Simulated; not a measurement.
The coordinates of a crystal:

```xyz
5
Lattice="3.9073 0.0000 0.0000 0.0000 3.9073 0.0000 0.0000 0.0000 3.9073" Properties=species:S:1:pos:R:3 pbc="T T T"
Sr    0.0000    0.0000    0.0000
Ti    1.9536    1.9536    1.9536
O     1.9536    0.0000    1.9536
O     1.9536    1.9536    0.0000
O     0.0000    1.9536    1.9536
```

### What would you see if this were drawn?

The material is SrTiO$_{3}$. Space group Pm-3m (No. 221), lattice primitive cubic. Among the common structure types it is cubic perovskite. One cell contains 1 Sr, 1 Ti, 3 O, 5 atoms in all. The Sr atoms are each bonded to twelve O in a cuboctahedral arrangement at 2.76 Å. Around each Ti lie six O in an octahedral arrangement at 1.95 Å. Each O atom is coordinated by four Sr and two Ti in a distorted octahedral arrangement (2.76 Å to Sr, 1.95 Å to Ti). The bonds build a three-dimensional framework.

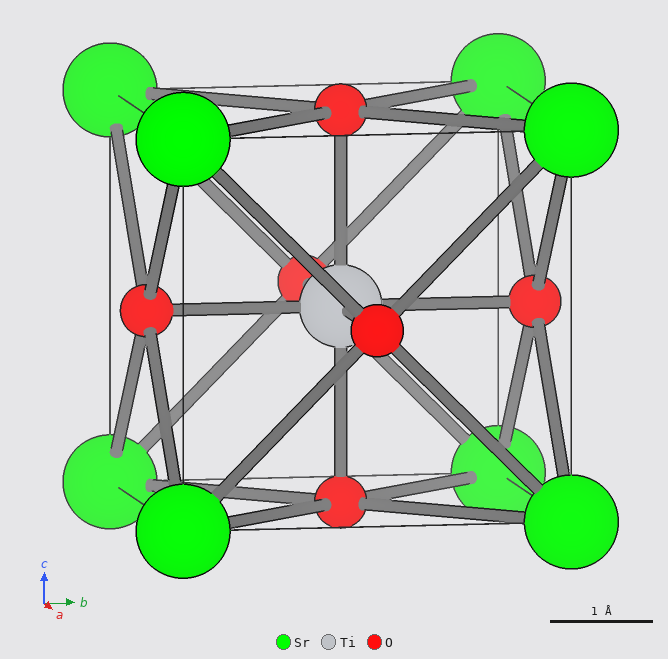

Drawn in the ball-and-stick manner and seen slightly off an axis. The frame is the conventional unit cell; atoms at its boundary are shown with their periodic copies. Colours: strontium green, titanium light grey, oxygen red.

Provenance: a structure based on an entry of the Materials Project. It was relaxed with DFT r2SCAN, scalar-relativistic, plane waves, PAW.

A run of the r2SCAN cell relaxation behind this (5 atoms in its input) took 11 s (wall time) on 8 threads of AMD EPYC (Zen 3), with a peak memory of 0.61 GiB. Launch command: `dft run input.yaml --threads 8 --pin off --max-ram 20480MiB --backend cpu --events-out ev --progress --plain --runs-dir out`. The host was shared with other jobs. The program was a development build.
